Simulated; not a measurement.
# TiBr₂: electron bands

A single layer of TiBr₂ with a hexagonal cell, 3.1 Å from its lowest to its highest nuclei; a = 3.629 Å in the plane. The bands below were taken from a PBEsol calculation with spin–orbit coupling by the program (a plane-wave cutoff of 420 eV and 12 × 12 × 1 k-points). Zero is the Fermi level.

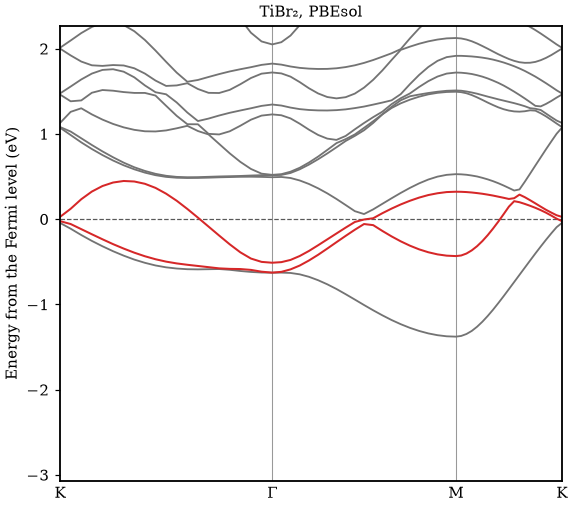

There is no gap: two bands pass through the Fermi level on the path. The lowest of them runs from −0.63 eV at Γ to 0.21 eV between K and M (about 45 % of the way from K). Another, higher up, runs from −0.51 eV at Γ to 0.45 eV between K and Γ (about 30 % of the way from K).

Measured cost: 2.5 min on 2 threads of Intel Xeon 6975P-C (Granite Rapids), shared host (SCF and bands, PBEsol, spin-orbit, TiBr2, 3 atoms, k-mesh 12×12×1, cutoff 420 eV).
